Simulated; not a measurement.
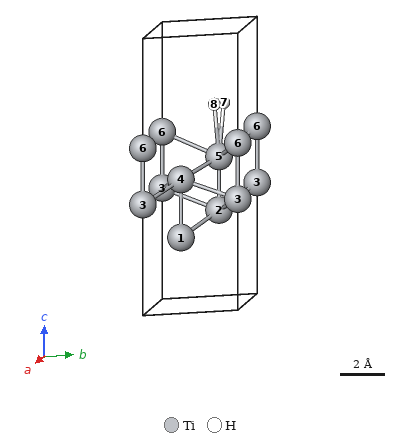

Figure 1. The input geometry (ball-and-stick view of the cell of the calculation, with the vacuum cut short, seen slightly off an axis; atoms are numbered from 1 in the order of the input).

# Single-point calculation, with input and output: Ti3H

The run: single-point calculation of Ti3H (slab, 8 atoms in the cell). Method and program: DFT PBE, scalar-relativistic, plane waves, PAW, no spin polarisation.

The structure derives from an entry of the Crystallography Open Database. Figures and captions count atoms from 1; the log counts them from 0 in places.

### The program's output
```
Engine: dft, aarch64-unknown-linux-gnu
Pseudopotentials: kind: paw
Pseudopotential: Ti, paw, valence charge 12, recommended cutoff 420 eV (normal), Ti.paw
Pseudopotential: H, paw, valence charge 1, recommended cutoff 420 eV (normal), H.paw
Functional definition: PBE
  parameter kappa = 0.804
  parameter beta = 0.06672455060314922
  exchange = pbe_x(kappa = kappa, mu = beta*pi^2/3)
  correlation = pbe_c(beta = beta)
Crystal: 8 atoms, lattice volume = 412.973 Å³
Basis set: ecut = 420 eV, 8133 PW (Γ), exchange–correlation on 64×64×320 points (8 copies of the dense FFT grid, shifted against one another)
Bands: 45, of which v1, the nominal top of the filled ones, is band 37 counted from 1 (36 counted from 0)
Symmetry: 2 space group operations
Space group: Cm (ITA 8), of the structure as read, at distance tolerance 7.4e-5 Å
k-points: 13 of 36 (time reversal used)
Non-local potential: Ti, projectors of the file, l = 0: 3, l = 1: 2, l = 2: 3, l = 3: 1
Non-local potential: H, projectors of the file, l = 0: 2, l = 1: 1
PAW form: soft (Blöchl's): semilocal exchange-correlation on the pseudo side does not see the compensation charge
PAW one-centre angular grid: Ti, 590 points (default); XC on 64 Gauss nodes
PAW one-centre angular grid: H, 110 points (default); XC on 64 Gauss nodes
Initial density: superposition of atomic densities (neutral atoms: chi_scale 0, normalization atom), corrected by the library's trained network
Initial wavefunctions: pseudopotential atomic-orbital guess
Functional: x = pbe(κ = 0.804, μ = 0.2195149727645171), c = pbe(β = 0.06672455060314922)
SCF iter   1: F=—  HF=-15023.971129 eV  |F-HF|=—  |Δ(HF+E_count)|=         —  Δρ=8.25e-3  dr2=5.50e-1  ethr=1.77e-3  p=0.066 e·Å  D=2.87e-2 V/Å  ΔV_dip=-0.65 eV  dr2_dipole=6.72e-3  V_vac-E_F(+/−)=2.67/3.31 eV  ⟨swp⟩=9.4  Hψ=2811  notcnv=0
efield: sawtooth ramp at fractional position 0.7891 (placed from the atoms, in the widest stretch of the axis that holds none; the zero of the levels goes with the place), width 0.0400; the density the first Hamiltonian is built on has a dipole p = 0.066 e·Å; the dipole correction subtracts the counter field D = 2.87e-2 V/Å, which shifts the + side's vacuum level by -0.65 eV against the − side's; the planar-averaged density in the ramp window peaks in size at 2.2e-5 e/Å³
preconditioner: auto → LDOS  [metal: Δε(μ)=0.034 eV  Ē_g=2.524 eV  σ=0.100 eV  W_gap=0.19  n_scr=68 (ndim 8)  ℏωp=9.3 eV  f_vac=0.624  D(μ)=15.82/eV (n_scr^D=108)  β→1.0]
SCF iter   2: F=—  HF=-15023.941638 eV  |F-HF|=—  |Δ(HF+E_count)|=   2.95e-2  Δρ=4.06e-3  dr2=8.98e-2  ethr=7.43e-4  p=0.079 e·Å  D=3.44e-2 V/Å  ΔV_dip=-0.77 eV  dr2_dipole=2.70e-3  V_vac-E_F(+/−)=2.67/3.44 eV  ⟨swp⟩=2.0  Hψ=823  notcnv=0  defer=10
SCF iter   3: F=—  HF=-15023.943228 eV  |F-HF|=—  |Δ(HF+E_count)|=   1.59e-3  Δρ=2.08e-3  dr2=2.66e-2  ethr=1.21e-4  p=0.079 e·Å  D=3.48e-2 V/Å  ΔV_dip=-0.78 eV  dr2_dipole=6.85e-4  V_vac-E_F(+/−)=2.65/3.43 eV  ⟨swp⟩=2.0  Hψ=878  notcnv=0  defer=10
SCF iter   4: F=—  HF=-15023.942189 eV  |F-HF|=—  |Δ(HF+E_count)|=   1.04e-3  Δρ=9.76e-4  dr2=9.89e-3  ethr=3.60e-5  p=0.082 e·Å  D=3.61e-2 V/Å  ΔV_dip=-0.81 eV  dr2_dipole=8.56e-4  V_vac-E_F(+/−)=2.64/3.46 eV  ⟨swp⟩=1.5  Hψ=581  notcnv=0  defer=10
SCF iter   5: F=—  HF=-15023.942057 eV  |F-HF|=—  |Δ(HF+E_count)|=   1.32e-4  Δρ=1.77e-4  dr2=1.90e-4  ethr=1.34e-5  p=0.083 e·Å  D=3.66e-2 V/Å  ΔV_dip=-0.82 eV  dr2_dipole=9.29e-9  V_vac-E_F(+/−)=2.64/3.46 eV  ⟨swp⟩=2.0  Hψ=611  notcnv=0  defer=10
SCF iter   6: F=—  HF=-15023.942105 eV  |F-HF|=—  |Δ(HF+E_count)|=   4.76e-5  Δρ=7.94e-5  dr2=4.78e-5  ethr=2.57e-7  p=0.083 e·Å  D=3.64e-2 V/Å  ΔV_dip=-0.82 eV  dr2_dipole=9.20e-8  V_vac-E_F(+/−)=2.64/3.46 eV  ⟨swp⟩=2.2  Hψ=754  notcnv=0  defer=10
SCF iter   7: F=—  HF=-15023.942197 eV  |F-HF|=—  |Δ(HF+E_count)|=   9.21e-5  Δρ=4.59e-5  dr2=1.26e-5  ethr=6.45e-8  p=0.083 e·Å  D=3.62e-2 V/Å  ΔV_dip=-0.82 eV  dr2_dipole=3.23e-8  V_vac-E_F(+/−)=2.65/3.46 eV  ⟨swp⟩=1.8  Hψ=616  notcnv=0  defer=10
SCF iter   8: F=—  HF=-15023.942201 eV  |F-HF|=—  |Δ(HF+E_count)|=   4.75e-6  Δρ=2.15e-5  dr2=3.12e-6  ethr=1.70e-8  p=0.082 e·Å  D=3.61e-2 V/Å  ΔV_dip=-0.81 eV  dr2_dipole=2.57e-7  V_vac-E_F(+/−)=2.65/3.46 eV  ⟨swp⟩=2.0  Hψ=674  notcnv=0  defer=10
SCF iter   9: F=—  HF=-15023.942202 eV  |F-HF|=—  |Δ(HF+E_count)|=   9.09e-7  Δρ=1.05e-5  dr2=5.93e-7  ethr=4.21e-9  p=0.082 e·Å  D=3.61e-2 V/Å  ΔV_dip=-0.81 eV  dr2_dipole=1.17e-7  V_vac-E_F(+/−)=2.65/3.46 eV  ⟨swp⟩=2.0  Hψ=697  notcnv=0  defer=10
SCF iter  10: F=-15023.942204 eV  HF=-15023.942203 eV  |F-HF|=1.37e-6  |Δ(HF+E_count)|=   6.33e-7  Δρ=6.39e-6  dr2=9.12e-8  ethr=1.35e-10  p=0.082 e·Å  D=3.61e-2 V/Å  ΔV_dip=-0.81 eV  dr2_dipole=7.70e-10  V_vac-E_F(+/−)=2.65/3.46 eV  ⟨swp⟩=21.2  Hψ=4811  notcnv=0
SCF 1 converged in 10 iterations: F = -15023.942204 eV  dr2 = 9.12e-8
  greatest PAW one-centre occupation: 0.999 electrons in one spin orbital (limit 2), on the Ti atom at site 2 (counted from 0), in its partial waves of l = 0
```

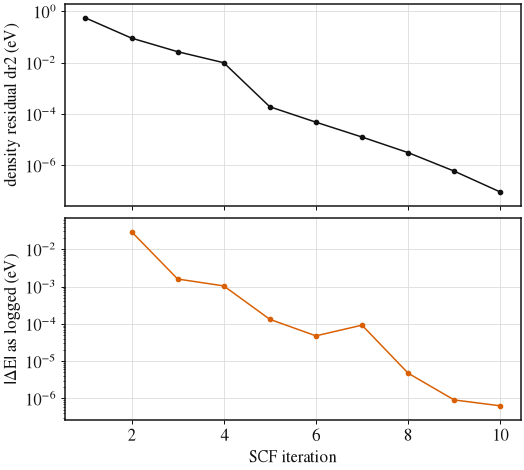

Figure 2. Convergence of the self-consistent field: density residual dr2 and size of the energy change against the SCF iteration. The residual falls at every step.

```
WARN: The input density's exchange-correlation potential varies sharply where the density is thin. Do not read a vacuum level from v_tot or v_xc, or from such a field of the output density. On a cell that repeats whose density bears no net charge and no dipole along the vacuum's axis use v_es (v_loc + v_h of the components); under efield.dipole_correction with no amplitude use v_es + v_field, which holds any external_charges[].barrier, or the levels of the report's work_function block, which leave it out; under a non-zero efield.amplitude the vacuum is tilted and has no level; on a cell that repeats and bears such a dipole with no correction it is tilted too, and efield.dipole_correction with no amplitude gives each side of its ramp a level where efield: is served; in a cell that repeats whose density bears a net charge (total_charge, or a fill off its count) it is curved and has none; of a slab under crystal.periodic whose density bears no net charge use v_es, which has a level on each side, short of where the two are joined; of another it falls or rises all the way out and has none; of a slab beside external_charges read slab_vacuum_level instead, which it has where they leave it neutral. The grid or the basis barely resolves most such structure, and the values can differ between equally converged runs; as a rule a tighter scf.convergence.dr2_threshold does not remove it. Where the density itself ripples (under the LDA too) a higher basis.ecutwfc lessens it. The files hold the spikes' plane waves up to the density's cutoff. Files: v_tot and the like, and their columns of v_z.tsv (output.write_potential); v_xc and the like, and their columns of v_comp_z.tsv (output.write_potential_components); where files of the output density stand in their place, no point of their own thin density is over the threshold below, and this is of outcome.potential() and, of a run that writes arrays (npy), the arrays of these names. Measured: with its Gaussian average of σ = 0.25 Å subtracted twice, the exchange-correlation potential is over 0.1 eV at 13891 of the grid points where the equally averaged density (valence and model cores) is under 1e-3 e/Å³, and 0.485 eV at the most among them, at an averaged density of 8.5e-6 e/Å³. See output.write_potential in the manual, Limitations
SCF converged after 10 iterations
Free energy (F): -15023.942204 eV
Harris-Foulkes:  -15023.942203 eV  (|F-HF|=1.37e-6)
Internal energy: -15023.856034 eV  (E = F + TS)
E sigma→0 (E₀):  -15023.899119 eV
Entropy (-TS):   -0.086170 eV (-10.771 meV/atom)
Fermi energy:    1.258431 eV
Dipole field:    D = 0.036097 V/Å  (p = 0.082381 e·Å, saw-weighted, corrected)
Work function:   Φ+ = 2.6489 eV   Φ− = 3.4610 eV
Levels:          The Fermi level and band energies are counted from a zero that moves with the ramp; work functions are not
--- Per-component energies (eV) ---
  E_band       = -1816.127170
  E_kinetic    = 1661.517889
  E_local      = -62128.359147  (includes V_loc(G=0)·N_el)
  E_nonlocal   = 60.966318
  E_hartree    = 30184.665269
  E_xc         = -597.755973
  E_vxc        = -747.929839  (∫ρ·V_xc dr)
  E_paw        = -6290.736358  (= ΣΔE_a)
  E_vpaw       = -1033.277429  (= ΣTr[D̂ρ^β])
  E_aug_tail   = -0.002329  (compensation charges beyond the density's cutoff)
  E_efield     = 0.001487  (sawtooth field / dipole correction)
  E_vefield    = 1.637122  (∫n·V_field dr)
  E_ewald      = 22085.846810
  E_smearing   = -0.086170  (= −TS)
  E_closure    = 0.000000  (closes the sum)
  Σ components = -15023.942204   (vs F -15023.942204, Δ=0.00e0)
--- Forces (eV/Å), atoms counted from 1 ---
  atom   1  Ti     0.00541134    -0.00312424     0.06087232
  atom   2  Ti    -0.00764015     0.00441104     0.35026466
  atom   3  Ti    -0.00910576     0.00525721    -0.32370100
  atom   4  Ti    -0.00078787     0.00045488    -0.01472462
  atom   5  Ti    -0.00734783     0.00424227     0.58648515
  atom   6  Ti    -0.05960124     0.03441079    -0.63415993
  atom   7  H     -5.02252498     2.89975615    -0.00383887
  atom   8  H      5.10159177    -2.94540538    -0.02109030
  max |Σ_I F_I| component: 1.07e-4 eV/Å
--- Band table (eV; the first three rows and the last of 13) ---
  k-point 0: bands = ["-55.7712", "-55.6883", "-55.1934", "-55.0747", "-55.0338", "-54.9136", "-32.0992", "-32.0667", "-32.0639", "-32.0627", "-31.9833", "-31.9816", "-31.6784", "-31.6000", "-31.5982", "-31.4704", "-31.4700", "-31.3346", "-31.3095", "-31.1874", "-31.1870", "-31.0866", "-31.0856", "-31.0126", "-8.1207", "-3.7463", "-1.6826", "-0.5584", "-0.5517", "0.3020", "0.3267", "0.3294", "0.6735", "0.7825", "0.7839", "0.8950", "0.9656", "1.0784", "1.2477", "1.2557", "1.7811", "2.0875", "2.1000", "2.3554", "2.8940"]
  k-point 1: bands = ["-55.7707", "-55.6877", "-55.1836", "-55.0777", "-55.0396", "-54.9161", "-32.1024", "-32.0729", "-32.0680", "-32.0607", "-31.9889", "-31.9842", "-31.6957", "-31.6315", "-31.5908", "-31.4283", "-31.4247", "-31.3384", "-31.3087", "-31.1866", "-31.1790", "-31.1209", "-31.0866", "-31.0104", "-8.0860", "-3.4551", "-1.5143", "-0.5015", "-0.3992", "0.0193", "0.0944", "0.3882", "0.5082", "0.6503", "0.8216", "1.0428", "1.0971", "1.1865", "1.3589", "1.4866", "1.8141", "2.0365", "2.2820", "2.5266", "2.7686"]
  k-point 2: bands = ["-55.7695", "-55.6866", "-55.1580", "-55.0886", "-55.0520", "-54.9211", "-32.1087", "-32.0826", "-32.0771", "-32.0582", "-32.0001", "-31.9852", "-31.7223", "-31.6691", "-31.5347", "-31.4036", "-31.3692", "-31.3602", "-31.2605", "-31.2326", "-31.1842", "-31.1387", "-31.0884", "-31.0054", "-8.0165", "-2.6453", "-1.1019", "-0.5681", "-0.4730", "-0.2054", "0.0191", "0.3047", "0.5648", "0.5778", "0.8430", "1.1238", "1.2221", "1.3008", "1.5103", "1.7155", "1.9291", "2.0174", "2.2455", "2.4767", "2.5916"]
  k-point 12: bands = ["-55.7690", "-55.6860", "-55.1361", "-55.1035", "-55.0581", "-54.9235", "-32.1133", "-32.0869", "-32.0811", "-32.0575", "-32.0043", "-31.9845", "-31.7289", "-31.6814", "-31.4806", "-31.4195", "-31.3717", "-31.3449", "-31.3132", "-31.1832", "-31.1825", "-31.1571", "-31.0891", "-31.0021", "-7.9704", "-1.5991", "-1.4665", "-0.8460", "-0.6620", "-0.3511", "0.2808", "0.4351", "0.5805", "0.8724", "0.9174", "0.9954", "1.1751", "1.2786", "1.5856", "1.6239", "1.7199", "2.0077", "2.1525", "2.2983", "2.4090"]
```

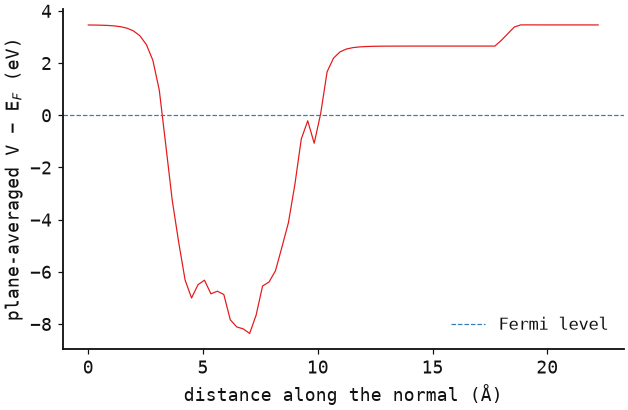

Figure 3. Plane average of the electrostatic potential energy of an electron across the cell, from the Fermi level. The vacuum level lies 2.65 eV above the Fermi level on the upper side and 3.46 eV on the lower.

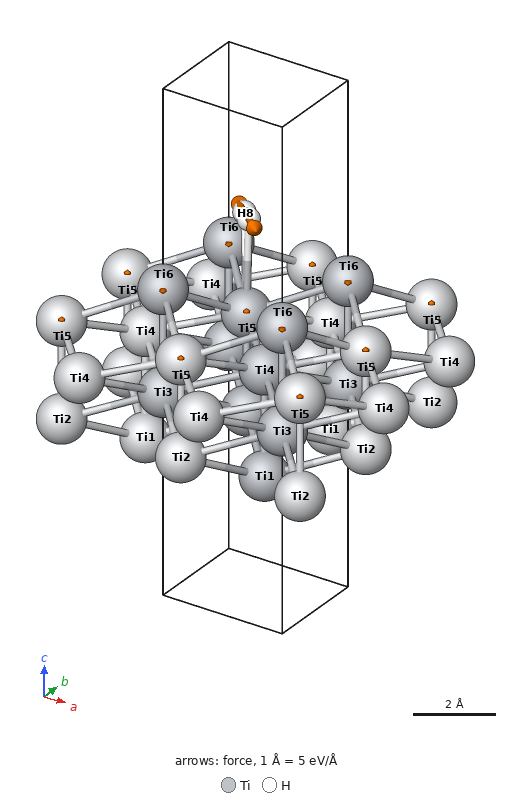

Figure 4. Forces on the atoms as orange arrows (ball-and-stick view of the cell of the calculation, with the vacuum cut short, seen slightly off an axis; neighbours outside the cell are drawn fainter; atoms are numbered from 1 in the order of the input); the smallest are left out. The largest act on H8 (5.89 eV/Å); H7 (5.80 eV/Å). The geometry is not a stationary point of this energy.

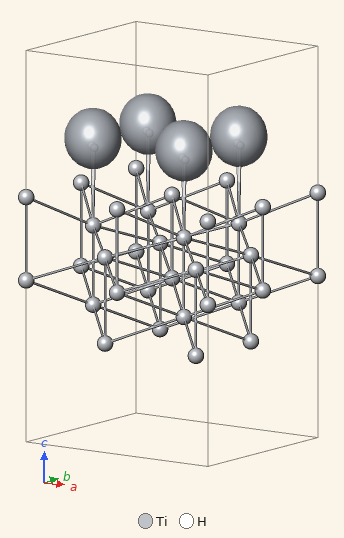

Figure 5. Isosurface of the electron localisation function at 0.8 (grey), seen slightly off an axis. Core shells and regions of very low density are left out. Sticks mark near contacts. The ELF exceeds this value in one joined region spread over several atoms (H), counted in one cell of 8 atoms. Counts are for one cell; the picture repeats the cell along the surface.  Values along the shortest contacts: In a PAW calculation such maps are meaningful between the atoms, not at the nuclei.

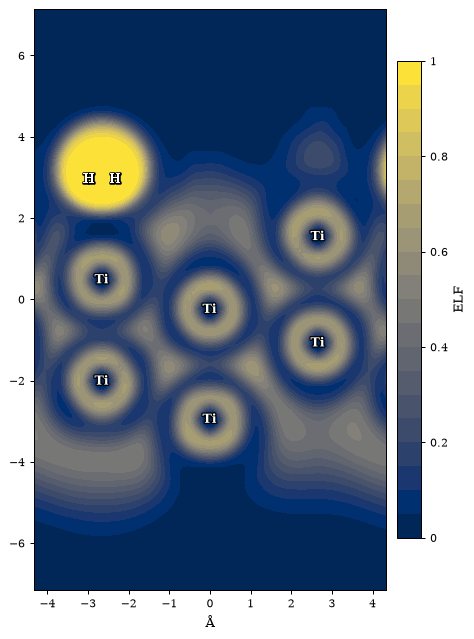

Figure 6. ELF on the (110) plane of the calculation cell, a cut from vacuum to vacuum. Atoms in the plane: Ti and H. Ti–Ti (2.49 Å): the ELF is about 0.15 at the midpoint (no localised pair between them). Ti–Ti (2.62 Å): the ELF is about 0.20 at the midpoint; no localised pair between them. Ti–Ti (2.71 Å): the ELF is about 0.20 at the midpoint (no shared electron pair). The strong features right at Ti lie inside the PAW spheres (semicore, d or f shells) and say nothing about bonding.

The run was set up as follows.

### Input
```yaml
crystal:
  lattice:
    - [4.6039800811, 0.0, 0.0]
    - [-2.3019900405, 3.9871637087, 0.0]
    - [0.0, 0.0, 22.4969948581]
  atoms:
    - { symbol: Ti, position: [0.6666666667, 0.3333333333, 0.1778015253] }
    - { symbol: Ti, position: [0.3333333333, 0.6666666667, 0.2195752601] }
    - { symbol: Ti, position: [0.0, 0.0, 0.261348995] }
    - { symbol: Ti, position: [0.6666666667, 0.3333333333, 0.2980583739] }
    - { symbol: Ti, position: [0.3333333333, 0.6666666667, 0.3304600279] }
    - { symbol: Ti, position: [0.0, 0.0, 0.3776946615] }
    - { symbol: H, position: [0.292577545, 0.707422455, 0.4403696992] }
    - { symbol: H, position: [0.3740891216, 0.6259108784, 0.4403696992] }
basis:
  ecutwfc: 420
kpoints:
  mp_grid: { grid: [6, 6, 1] }
hamiltonian:
  xc: pbe
scf:
  occupations: { method: gaussian, width: 0.1 }
output:
  forces: true
  eigenvalues: true
  write_density: true
  write_potential: true
  elf: true
  volumetric_format: npy
efield:
  axis: 3
  dipole_correction: true
  ramp_width: 0.04
```

Launched with:
```bash
dft run input.yaml --threads 1 --pin off --max-ram 3072MiB --backend cpu --events-out ev --progress --plain --runs-dir out
```

### Summary

```csv
quantity,value
outcome,converged
electrons treated,74
free energy,−15023.9422 eV
"work function, top face",2.65 eV
"work function, bottom face",3.46 eV
Fermi energy,1.258 eV
gap on the k-point mesh,none (metallic)
work function (upper face),2.65 eV
largest force (length of the vector),5.891 eV/Å
hardware,"1 thread of Arm Neoverse V1, 24 GiB of memory available, shared host"
wall time,37 s
peak memory,0.56 GiB
```

### Notes

Warnings of the run: the exchange-correlation potential is rough where the density is thin.
